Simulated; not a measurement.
**K$_{3}$Br$_{2}$ (slab): density, localisation and related maps**

Input

```
crystal:
  lattice:
    - [4.507362826, 0.0, 0.0]
    - [0.0, 4.507362826, 0.0]
    - [0.0, 0.0, 18.679437326]
  atoms:
    - { symbol: K, position: [0.5, 0.5, 0.2141392126] }
    - { symbol: Br, position: [0.0, 0.0, 0.2141392126] }
    - { symbol: K, position: [0.0, 0.0, 0.3828618377] }
    - { symbol: Br, position: [0.5, 0.5, 0.3843497639] }
    - { symbol: K, position: [0.6, 0.6, 0.5575252167], spin: 1.0 }
basis:
  ecutwfc: 420
kpoints:
  mp_grid: { grid: [6, 6, 1] }
hamiltonian:
  xc: lda
scf:
  occupations: { method: gaussian, width: 0.05 }
output:
  forces: true
  eigenvalues: true
  populations: true
  write_density: true
  write_potential: true
  elf: true
  volumetric_format: npy
magnetization:
  spin_polarized: true
relax:
  adjacent_minimum: "off"
  f_tol: 0.025
  max_steps: 16
  constraints: [{ sites: [0, 1, 2, 3] }, { sites: [4], fix: xy }]
efield:
  axis: 3
  dipole_correction: true
  ramp_width: 0.04
```

Command:

```sh
dft run input.yaml --threads 4 --pin off --max-ram 12288MiB --backend cpu --events-out ev --progress --plain --runs-dir out
```

The fields are those of the relaxed geometry.

Spin-polarised.

Method: DFT LDA, scalar-relativistic, plane waves, PAW.

The density is the valence pseudo-density of a PAW calculation; it isn't the true density close to the nuclei.

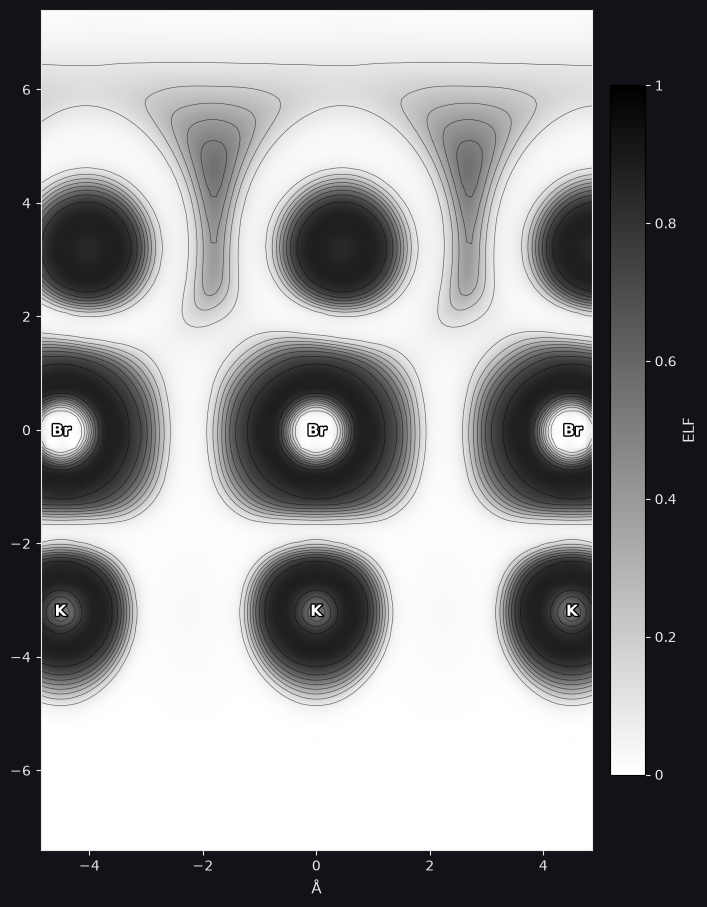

Figure 1. Electron localisation function on the (010) plane of the calculation cell, a cut from vacuum to vacuum.

Q: What does the map show?

A:
- Atoms in the plane: K and Br.
- Atoms just off the plane (K, 0.5 Å away) can leave unmarked features too.
- K–Br (3.18 Å): the ELF is about 0.15 at the midpoint and 0.05 at its lowest between the atoms: no shared electron pair shows on this line.
- The features right at K lie inside the PAW spheres, where the map follows smoothed inner orbitals and isn't to be read closely.

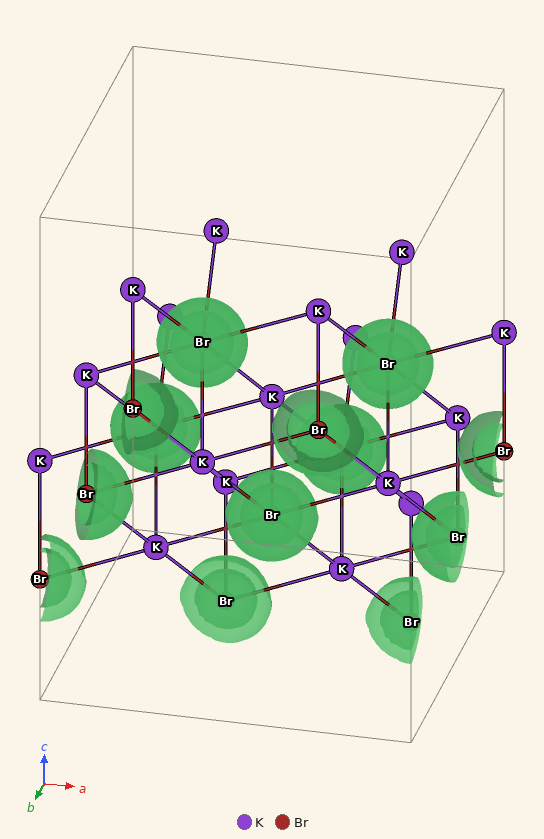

Figure 2. Isosurface of the ELF at 0.85 (green), seen at an oblique angle. Only the valence region is drawn (cores and ρ < 0.01 e/Å³ removed). Sticks mark near contacts.

Q: What do the ELF domains correspond to?

A: The ELF exceeds this value in two regions wrapped around Br (the valence shell of each), counted in one cell of 5 atoms. Counts are for one cell; the picture repeats the cell along the surface. Profiles from the grid: K–Br (3.15 Å): the ELF is about 0.15 at the midpoint and 0.05 at its lowest between the atoms (no shared electron pair shows on this line). K–Br (3.30 Å): the ELF is about 0.15 at the midpoint (no shared electron pair shows on this line).

Q: Does the calculation make it a metal, or give it a gap?

A: It is metallic or semimetallic at this level of theory: no gap opens.

The LDA relaxation behind this (5 atoms in its input) took 31 s of wall time on 4 threads of Arm Neoverse N1, with a peak memory of 0.69 GiB. The host was shared, and the program was a development build.
